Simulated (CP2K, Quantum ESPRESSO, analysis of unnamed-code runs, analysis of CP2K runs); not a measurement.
# RbCl (Fm-3m):Rb_i (8-fold void), a ladder of methods on one cell (CP2K), part 2 of 2

We place the charge-transition levels of Rb_i (8-fold void) in RbCl (Fm-3m) with atom-centred orbitals, then repeat the energies at other levels of method to see what holds. Model: a cell of 64 host atoms with 1 Rb put in.

CP2K 2026.2; CP2K Gaussian and plane waves DFT, PBEsol, SR-DZVP basis, GTH potentials; charged supercells in a uniform background, point-charge correction with alignment at far sites; energies and band edges count from a defect-free reference that was run again at each level.

So far. Step 2 (Band edges): The gap at this level is 4.72 eV.

### 3. Relaxing each charge state (continued)

Level of this step: CP2K Gaussian and plane waves DFT, PBEsol, SR-DZVP basis, GTH potentials; relaxation of all atoms of a defect supercell (CP2K).

Step by step:

| step | energy less that of the first step (eV) |
| --- | --- |
| 0 | 0.0000 |
| 1 | -0.3763 |
| 2 | -0.4707 |
| 3 | -0.5194 |
| 4 | -0.5386 |
| 5 | -0.5463 |
| 6 | -0.5455 |

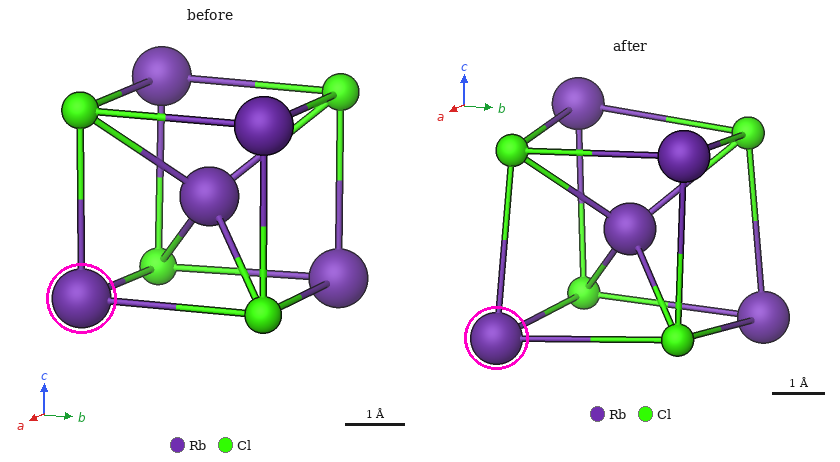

Before and after: the atoms that start within 5 Å of the centre. Rb34, which moves most, is ringed if it is among them.

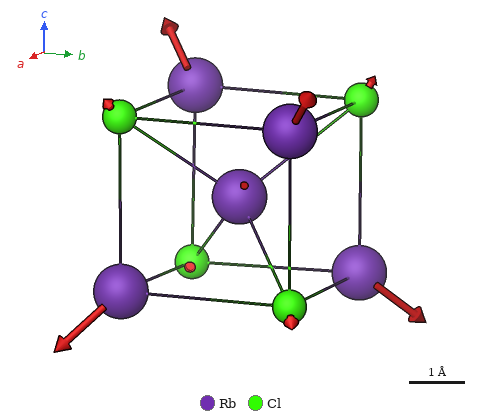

Displacements in the relaxation near the centre, exaggerated; the longest in the cell stands for 0.54 Å.

The atoms that moved most (Å):

| atom | dx | dy | dz | length |
| --- | --- | --- | --- | --- |
| Rb34 | 0.326 | -0.282 | -0.323 | 0.539 |
| Rb19 | -0.312 | 0.286 | -0.330 | 0.537 |
| Rb12 | -0.278 | -0.316 | 0.320 | 0.529 |
| Rb57 | 0.309 | 0.267 | 0.305 | 0.509 |
| Cl53 | 0.108 | 0.059 | -0.080 | 0.147 |
| Cl46 | 0.065 | -0.039 | 0.079 | 0.110 |
| Cl31 | -0.045 | 0.038 | 0.089 | 0.107 |
| Cl14 | -0.093 | 0.003 | 0.001 | 0.093 |

Neighbours of Rb65 at the end:

| atom | distance (Å) |
| --- | --- |
| Cl46 | 2.982 |
| Cl8 | 2.984 |
| Cl31 | 2.984 |
| Cl53 | 2.984 |
| Rb57 | 3.372 |
| Rb34 | 3.378 |
| Rb12 | 3.380 |
| Rb19 | 3.385 |

Energies on the run's own zero. States near gap, by row:

| spin | k | band | energy (eV) | filled by count |
| --- | --- | --- | --- | --- |
| up | 0 | 257 | -0.0927 | 1 |
| up | 0 | 258 | -0.0289 | 1 |
| up | 0 | 259 | -0.0288 | 1 |
| up | 0 | 260 | -0.0281 | 1 |
| up | 0 | 261 | 4.579 | 1 |
| up | 0 | 262 | 5.801 | 0 |
| up | 0 | 263 | 5.881 | 0 |
| up | 0 | 264 | 5.884 | 0 |
| up | 0 | 265 | 5.889 | 0 |
| down | 0 | 256 | -0.09 | 1 |
| down | 0 | 257 | -0.0897 | 1 |
| down | 0 | 258 | -0.0264 | 1 |
| down | 0 | 259 | -0.0263 | 1 |
| down | 0 | 260 | -0.0255 | 1 |
| down | 0 | 261 | 4.63 | 0 |
| down | 0 | 262 | 5.855 | 0 |
| down | 0 | 263 | 5.932 | 0 |
| down | 0 | 264 | 5.935 | 0 |

The states that were run, at the zone centre alone, on 1 thread of Arm Neoverse V1, shared host:

| charge | moment (μB) | outcome | structures computed | largest displacement of a host atom from its site (Å) | lowest empty less highest filled level (eV) |
| --- | --- | --- | --- | --- | --- |
| +1 | 0 | converged | 7 | 0.51 | 4.65 |
| −1 | 0 | converged | 7 | 0.53 | 1.22 |
| 0 | 1 | converged | 7 | 0.52 | 0.05 |

Against the host's sites the lattice moves most at charge −1 (0.53 Å); the smallest move among the states is 0.51 Å.

### 4. Corrections and levels

A charged cell interacts with its images and the background. The point-charge term, screened by the static dielectric constant, takes that out, and the potential far from the defect is aligned with the host's. Chemical potentials: Cl (Cl2 molecule) and Rb (bcc), run alike.

By state, in eV; the first energy still holds the atoms taken out or put in:

| charge | moment (μB) | energy over the host, electrons at the valence top | point-charge term | potential shift at far sites | its spread | correction |
| --- | --- | --- | --- | --- | --- | --- |
| −1 | 0 | -647.580 | 0.286 | 0.279 | 0.032 | 0.007 |
| 0 | 1 | -652.350 | 0.000 | - | - | 0.000 |
| +1 | 0 | -657.148 | 0.286 | 0.109 | 0.007 | 0.396 |

Potentials at atomic sites for charge −1, some of the atoms; distances and the model charge refer to the site on which the defect was built:

| atom | distance from that site (Å) | potential less the host's (eV) | point-charge model (eV) |
| --- | --- | --- | --- |
| Cl31 | 2.983 | -0.168 | 0.343 |
| Rb19 | 3.392 | -0.351 | 0.241 |
| Rb50 | 5.520 | 0.248 | -0.011 |
| Rb2 | 5.534 | 0.232 | -0.012 |
| Cl62 | 5.549 | 0.011 | -0.013 |
| Cl37 | 5.567 | 0.015 | -0.014 |
| Cl54 | 7.201 | 0.162 | -0.097 |
| Cl6 | 7.222 | 0.158 | -0.097 |
| Rb35 | 7.258 | 0.166 | -0.098 |
| Rb9 | 7.282 | 0.165 | -0.099 |
| Rb43 | 8.593 | 0.193 | -0.140 |

Over the charge states the far sites scatter by a standard deviation of up to 0.03 eV about the model once its mean shift is taken off, which is the uncertainty of the alignment.

Limit set by the element alone; other compounds of these elements are not counted. Chemical potentials from the elements' reference states: Cl 0.00 eV, Rb -4.05 eV. Formation energy by charge state (Cl-rich; gap 4.72 eV):

| charge | at valence top (eV) | at conduction bottom (eV) | correction included (eV) |
| --- | --- | --- | --- |
| +1 | 1.48 | 6.19 | 0.40 |
| 0 | 5.88 | 5.88 | 0.00 |
| −1 | 10.66 | 5.94 | 0.01 |

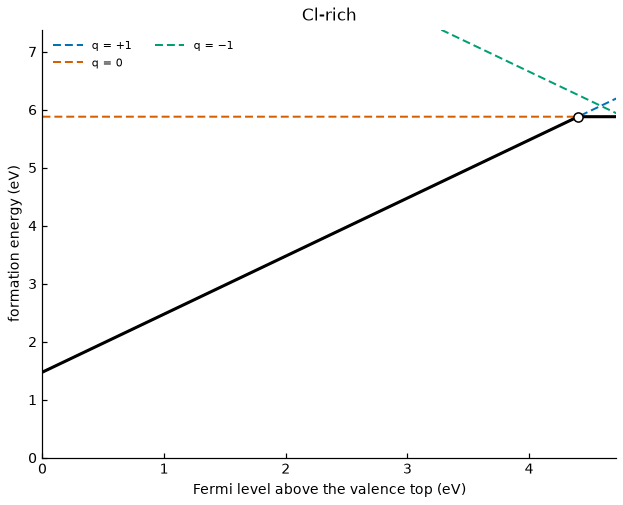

Formation energy against Fermi level; the thick line follows the lowest charge state and circles mark the transition levels.

Limit set by the element alone; other compounds of these elements are not counted. Chemical potentials from the elements' reference states: Rb 0.00 eV, Cl -4.05 eV. Formation energy by charge state (Rb-rich; gap 4.72 eV):

| charge | at valence top (eV) | at conduction bottom (eV) | correction included (eV) |
| --- | --- | --- | --- |
| +1 | -2.58 | 2.14 | 0.40 |
| 0 | 1.83 | 1.83 | 0.00 |
| −1 | 6.60 | 1.89 | 0.01 |

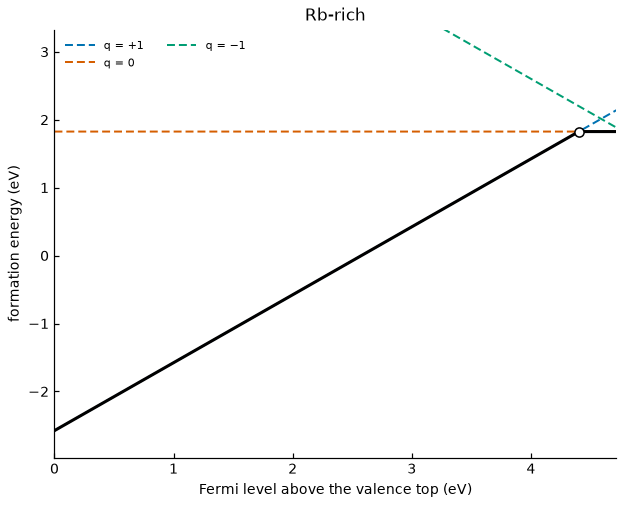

Formation energy against Fermi level; the thick line follows the lowest charge state and circles mark the transition levels.

So at this level: (+1/0) at 4.40 eV (4.80 without the correction) and (0/−1) at 4.78 eV (4.77 without the correction), in a gap of 4.72 eV. (0/−1) lies outside the gap, so the charge beyond is not the lowest at any Fermi level in the gap, within the error of the correction. Before or after the correction (+1/0) lies near a band edge or past it: the carrier may then sit in a band, where the correction doesn't apply, so this need not be the level of a bound state. At the zone centre alone a defect band is sampled at one point, which in cells of this size can move these levels by tenths of an eV or more.

### 5. CP2K, HSE06, UZH-DZVP, ADMM, Γ

PBEsol makes the gap too small and spreads bound carriers. HSE06 mixes in exact exchange, which the auxiliary density matrix method (ADMM) makes affordable here, with the basis and potentials made for hybrids (UZH-DZVP); a short PBE run supplies the starting orbitals and screens the integrals. The structures are kept, so only the electrons respond.

The input, defect.inp:

```
&GLOBAL
  PROJECT defect
  RUN_TYPE ENERGY
  PRINT_LEVEL LOW
&END GLOBAL
&FORCE_EVAL
  METHOD QS
  &DFT
    BASIS_SET_FILE_NAME BASIS_MOLOPT_UZH
    BASIS_SET_FILE_NAME BASIS_ADMM_UZH
    POTENTIAL_FILE_NAME POTENTIAL_UZH
    CHARGE 1
    &AUXILIARY_DENSITY_MATRIX_METHOD
      ADMM_TYPE ADMM2
      EXCH_CORRECTION_FUNC PBEX
    &END AUXILIARY_DENSITY_MATRIX_METHOD
    WFN_RESTART_FILE_NAME start-RESTART.wfn
    &MGRID
      CUTOFF 500
      REL_CUTOFF 45
      NGRIDS 5
    &END MGRID
    &QS
      METHOD GPW
      MIN_PAIR_LIST_RADIUS -1
      EPS_DEFAULT 1.0E-10
    &END QS
    &SCF
      SCF_GUESS RESTART
      EPS_SCF 1.0E-6
      MAX_SCF 16
      &OT ON
        MINIMIZER DIIS
        PRECONDITIONER FULL_SINGLE_INVERSE
        ENERGY_GAP 0.001
      &END OT
      &OUTER_SCF ON
        EPS_SCF 1.0E-6
        MAX_SCF 12
      &END OUTER_SCF
    &END SCF
    &XC
      &XC_FUNCTIONAL
        &HYB_GGA_XC_HSE06
        &END HYB_GGA_XC_HSE06
      &END XC_FUNCTIONAL
      &HF
        FRACTION 0.25
        &SCREENING
          EPS_SCHWARZ 1.0E-6
          SCREEN_ON_INITIAL_P T
        &END SCREENING
        &MEMORY
          MAX_MEMORY 1265
        &END MEMORY
        &INTERACTION_POTENTIAL
          POTENTIAL_TYPE SHORTRANGE
          OMEGA 0.11
        &END INTERACTION_POTENTIAL
      &END HF
    &END XC
    &PRINT
      &MULLIKEN ON
        &EACH
          QS_SCF 0
          GEO_OPT 0
          CELL_OPT 0
          MD 0
        &END EACH
        ADD_LAST NUMERIC
      &END MULLIKEN
      &MO_CUBES ON
        NHOMO 8
        NLUMO 5
        WRITE_CUBE F
        &EACH
          QS_SCF 0
          GEO_OPT 0
          CELL_OPT 0
          MD 0
        &END EACH
        ADD_LAST NUMERIC
      &END MO_CUBES
      &E_DENSITY_CUBE ON
        STRIDE 2 2 2
        &EACH
          QS_SCF 0
          GEO_OPT 0
          CELL_OPT 0
          MD 0
        &END EACH
        ADD_LAST NUMERIC
      &END E_DENSITY_CUBE
      &V_HARTREE_CUBE ON
        STRIDE 2 2 2
        &EACH
          QS_SCF 0
          GEO_OPT 0
          CELL_OPT 0
          MD 0
        &END EACH
        ADD_LAST NUMERIC
      &END V_HARTREE_CUBE
    &END PRINT
  &END DFT
  &SUBSYS
    &CELL
      A 13.2348292000 0.0000000000 0.0000000000
      B 0.0000000000 13.2348292000 0.0000000000
      C 0.0000000000 0.0000000000 13.2348292000
      PERIODIC XYZ
    &END CELL
    &COORD
      Rb  -0.0074290000 0.0007530000 -0.0044970000
      Rb  -0.0361860000 3.2972920000 3.2919080000
[... 5 atom lines left out ...]
      Cl  3.2575460000 3.2495270000 3.2465410000
[... 22 atom lines left out ...]
      Cl  3.2457660000 6.6833610000 6.6623220000
[... 14 atom lines left out ...]
      Cl  6.6828900000 3.2316730000 6.6841440000
[... 6 atom lines left out ...]
      Cl  6.6804890000 6.6938840000 3.2439390000
[... 3 atom lines left out ...]
      Rb  6.9000740000 6.9222360000 6.9067830000
[... 7 atom lines left out ...]
      Rb  4.9806410000 4.9608560000 4.9653550000
    &END COORD
    &KIND Rb
      BASIS_SET DZVP-MOLOPT-PBE0-GTH-q9
      POTENTIAL GTH-PBE0-q9
      BASIS_SET AUX_FIT admm-dz-q9
    &END KIND
    &KIND Cl
      BASIS_SET DZVP-MOLOPT-PBE0-GTH-q7
      POTENTIAL GTH-PBE0-q7
      BASIS_SET AUX_FIT admm-dz-q7
    &END KIND
    &PRINT
      &ATOMIC_COORDINATES ON
      &END ATOMIC_COORDINATES
      &CELL ON
      &END CELL
    &END PRINT
  &END SUBSYS
  &PRINT
    &FORCES ON
    &END FORCES
  &END PRINT
&END FORCE_EVAL
```

The input, start.inp:

```
&GLOBAL
  PROJECT start
  RUN_TYPE ENERGY
  PRINT_LEVEL LOW
&END GLOBAL
&FORCE_EVAL
  METHOD QS
  &DFT
    BASIS_SET_FILE_NAME BASIS_MOLOPT_UZH
    BASIS_SET_FILE_NAME BASIS_ADMM_UZH
    POTENTIAL_FILE_NAME POTENTIAL_UZH
    CHARGE 1
    &MGRID
      CUTOFF 500
      REL_CUTOFF 45
      NGRIDS 5
    &END MGRID
    &QS
      METHOD GPW
      EPS_DEFAULT 1.0E-10
    &END QS
    &SCF
      SCF_GUESS ATOMIC
      EPS_SCF 1.0E-4
      MAX_SCF 16
      &OT ON
        MINIMIZER DIIS
        PRECONDITIONER FULL_ALL
        ENERGY_GAP 0.001
      &END OT
      &OUTER_SCF ON
        EPS_SCF 1.0E-4
        MAX_SCF 12
      &END OUTER_SCF
    &END SCF
    &XC
      &XC_FUNCTIONAL PBE
      &END XC_FUNCTIONAL
    &END XC
    &PRINT
      &MULLIKEN ON
        &EACH
          QS_SCF 0
          GEO_OPT 0
          CELL_OPT 0
          MD 0
        &END EACH
        ADD_LAST NUMERIC
      &END MULLIKEN
      &MO_CUBES ON
        NHOMO 8
        NLUMO 5
        WRITE_CUBE F
        &EACH
          QS_SCF 0
          GEO_OPT 0
          CELL_OPT 0
          MD 0
        &END EACH
        ADD_LAST NUMERIC
      &END MO_CUBES
    &END PRINT
  &END DFT
  &SUBSYS
    &CELL
      A 13.2348292000 0.0000000000 0.0000000000
      B 0.0000000000 13.2348292000 0.0000000000
      C 0.0000000000 0.0000000000 13.2348292000
      PERIODIC XYZ
    &END CELL
    &COORD
      Rb  -0.0074290000 0.0007530000 -0.0044970000
      Rb  -0.0361860000 3.2972920000 3.2919080000
[... 5 atom lines left out ...]
      Cl  3.2575460000 3.2495270000 3.2465410000
[... 22 atom lines left out ...]
      Cl  3.2457660000 6.6833610000 6.6623220000
[... 14 atom lines left out ...]
      Cl  6.6828900000 3.2316730000 6.6841440000
[... 6 atom lines left out ...]
      Cl  6.6804890000 6.6938840000 3.2439390000
[... 3 atom lines left out ...]
      Rb  6.9000740000 6.9222360000 6.9067830000
[... 7 atom lines left out ...]
      Rb  4.9806410000 4.9608560000 4.9653550000
    &END COORD
    &KIND Rb
      BASIS_SET DZVP-MOLOPT-PBE0-GTH-q9
      POTENTIAL GTH-PBE0-q9
    &END KIND
    &KIND Cl
      BASIS_SET DZVP-MOLOPT-PBE0-GTH-q7
      POTENTIAL GTH-PBE0-q7
    &END KIND
    &PRINT
      &ATOMIC_COORDINATES ON
      &END ATOMIC_COORDINATES
      &CELL ON
      &END CELL
    &END PRINT
  &END SUBSYS
  &PRINT
    &FORCES ON
    &END FORCES
  &END PRINT
&END FORCE_EVAL
```

Launch:

```console
OMP_NUM_THREADS=1 cp2k.psmp -i start.inp -o start.out
OMP_NUM_THREADS=1 cp2k.psmp -i defect.inp -o defect.out
```

Numbers of over 12 decimals in the logs are rounded to 6 here.

What it wrote:

```text
CP2K| version string:                                       CP2K version 2026.2
 CP2K| Input file name                                                defect.inp

[...]
GLOBAL| Basis set file name                                    BASIS_MOLOPT_UZH
 GLOBAL| Potential file name                                       POTENTIAL_UZH
[...]
GLOBAL| Project name                                                     defect
 GLOBAL| Run type                                                         ENERGY
[...]
GLOBAL| Total number of message passing processes                             1
 GLOBAL| Number of threads for this process                                    1
[...]
CELL| Volume [angstrom^3]:                                          2318.221999
 CELL| Vector a [angstrom]:      13.235     0.000     0.000   |a| =    13.234829
 CELL| Vector b [angstrom]:       0.000    13.235     0.000   |b| =    13.234829
 CELL| Vector c [angstrom]:       0.000     0.000    13.235   |c| =    13.234829
 CELL| Angle (b,c), alpha [degree]:                                    90.000000
 CELL| Angle (a,c), beta  [degree]:                                    90.000000
 CELL| Angle (a,b), gamma [degree]:                                    90.000000
 CELL| Numerically orthorhombic:                                             YES
 CELL| Periodicity                                                           XYZ

[...]
TOTAL NUMBERS AND MAXIMUM NUMBERS

  Total number of            - Atomic kinds:                                   2
                             - Atoms:                                         65
                             - Shell sets:                                    65
[...]
Hartree-Fock Exchange energy:                               -42.455778

  Total energy:                                             -1278.928504

  outer SCF iter =    1 RMS gradient =   0.43E-06 energy =      -1278.9285044884
  outer SCF loop converged in   1 iterations or    9 steps

 The electron density is written in Cube    file format to the file:

 defect-ELECTRON_DENSITY-1_0.cube

 !-----------------------------------------------------------------------------!
                     Mulliken Population Analysis

 #  Atom  Element  Kind  Atomic population                           Net charge
       1     Rb       1          8.253063                              0.746937
       2     Rb       1          8.252231                              0.747769
       3     Rb       1          8.252949                              0.747051
[...]
64     Cl       2          7.725004                             -0.725004
      65     Rb       1          8.520275                              0.479725
 # Total charge                            520.000000                  1.000000

 !-----------------------------------------------------------------------------!

  Eigenvalues of the occupied subspace spin            1
 ---------------------------------------------
      -1.01330271     -0.99704244     -0.99685707     -0.99647913
      -0.99587844     -0.97321516     -0.97304508     -0.97301069
      -0.97296090     -0.97292393     -0.97291616     -0.97288323
[...]
-0.03777553     -0.03553909     -0.03552972     -0.03550027
 Fermi Energy [eV] :   -0.966011

  Using OT eigensolver for additional unoccupied orbitals spin            1
  Lowest Eigenvalues of the unoccupied subspace spin            1
 -----------------------------------------------------
 OT| Eigensolver reached convergence in 119 iterations
       0.19157319      0.22322898      0.22335487      0.22891833
       0.23791613

 HOMO - LUMO gap [eV] :    6.178983

 ENERGY| Total FORCE_EVAL ( QS ) energy [hartree]          -1278.928504
```

By state, in eV; the first energy still holds the atoms taken out or put in:

| charge | moment (μB) | energy over the host, electrons at the valence top | point-charge term | potential shift at far sites | its spread | correction |
| --- | --- | --- | --- | --- | --- | --- |
| −1 | 0 | -646.517 | 0.286 | 0.280 | 0.030 | 0.006 |
| 0 | 1 | -652.752 | 0.000 | - | - | 0.000 |
| +1 | 0 | -659.027 | 0.286 | 0.115 | 0.008 | 0.402 |

Against the first level the gap goes from 4.72 to 6.25 eV, and the level that moves most, (+1/0), from 4.40 to 5.87 eV; counted from the conduction bottom it moves by 0.06 eV, so it follows the conduction band more closely, by this count alone (no common zero is set between the two levels of method). At charge 0, 20 % of the majority spin lies within 4 Å of the centre, against 15 % for an even spread, which points to a carrier spread as in a band; the levels next to it are then no levels of a bound state.

### 6. Side by side

Gap and levels in eV, each above its own valence top:

| level of method | gap | (+1/0) | (0/−1) | runs |
| --- | --- | --- | --- | --- |
| CP2K, PBEsol, SR-DZVP, Γ | 4.72 | 4.40 | 4.78 | relaxations |
| CP2K, HSE06, UZH-DZVP, ADMM, Γ | 6.25 | 5.87 | 6.24 | single points |

Values below zero or above the gap of their row lie outside the gap.

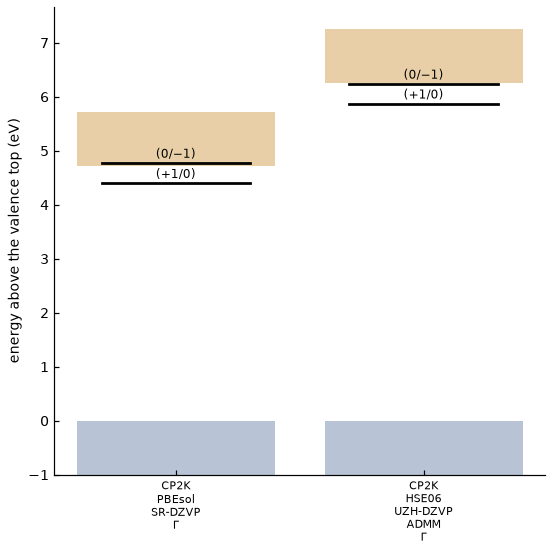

Transition levels between the valence band (below) and the conduction band (above), by level of method.

### 7. Outcome

```
gap of the host (CP2K, PBEsol)                    : 4.72 eV
gap with HSE06                                    : 6.25 eV
level (plus 1/0), CP2K, PBEsol, SR-DZVP, Γ        : 4.40 eV above the valence top, near a band edge before or after the correction
level (0/minus 1), CP2K, PBEsol, SR-DZVP, Γ       : 4.78 eV above the valence top, near a band edge before or after the correction
level (plus 1/0), CP2K, HSE06, UZH-DZVP, ADMM, Γ  : 5.87 eV above the valence top, near a band edge before or after the correction
level (0/minus 1), CP2K, HSE06, UZH-DZVP, ADMM, Γ : 6.24 eV above the valence top, near a band edge before or after the correction
```

In words: At the level trusted most (CP2K, HSE06, UZH-DZVP, ADMM, Γ) the charge changes at 5.87 eV (+1/0) and 6.24 eV (0/−1) above the valence top, in a gap of 6.25 eV. Without the point-charge correction (+1/0) and (0/−1) would lie near a band edge or past it, so the depth rests on a correction that holds for a bound carrier alone. At charge 0, 20 % of the majority spin on the atoms lies within 4 Å of the centre, against 15 % for an even spread over the atoms of the kind that holds most of it, so that carrier is spread as in a band, and the levels next to it are no levels of a bound state. (0/−1) lies within 0.15 eV of a band edge, so whether the charge beyond is stable at all is within the error of the correction. HSE06, with its own basis and potentials, opens the gap by 1.53 eV, and the levels move by 1.46 to 1.47 eV against the valence top; a relaxation under the hybrid, not done here, would move them further. (+1/0) reaches a band edge before or after the correction; the carrier may then sit in a band, where the point-charge correction doesn't apply and the value depends on how these k-points fill the band, which is not corrected here. CP2K warns that the screened exchange reaches further than half the cell and that total energies may suffer; neither this nor the small auxiliary basis was tested against a larger cell or plane waves, so the hybrid's gap and levels are rough. The formation energy turns negative for some Fermi levels (Rb-rich), which would push the Fermi level away from there. Only the charges −1, 0 and +1 were placed; others may be stable too. With its standard share of exact exchange, a screened hybrid still makes the gap of so wide-gap an insulator too small, which bears on the distance of the levels from both edges. Limits: sampling at the zone centre alone can move energies of charged and open-shell states by tenths of an eV or more in cells of this size; where a gas molecule sets a chemical potential or the host's formation energy, its binding is uncorrected.

[Logs are printed without paths, hosts, clocks, repeated set-up lines and the standing remarks that a program may print on its own settings, such as how far it seeks lower states.]

[Hosts, paths, dates, database ids (printed as entryN), source tags and the programs' standing remarks are cut or masked in the printed files.]

[For some hosts the program warned that the k-mesh of the response run may be too coarse for force constants and the static dielectric constant; such warnings are not shown here.]

[Charge tables in the logs are Mulliken or Hirshfeld populations, whose sizes and signs can differ; where basis functions stand at a vacancy, SIESTA counts their charge against the missing atom's valence.]

[In relaxation paths of CP2K, step 0 can be the structure after the first move, since the trajectory file begins there, and the last row can be the final structure solved once more.]

[This study's Quantum ESPRESSO runs used version 7.5.]
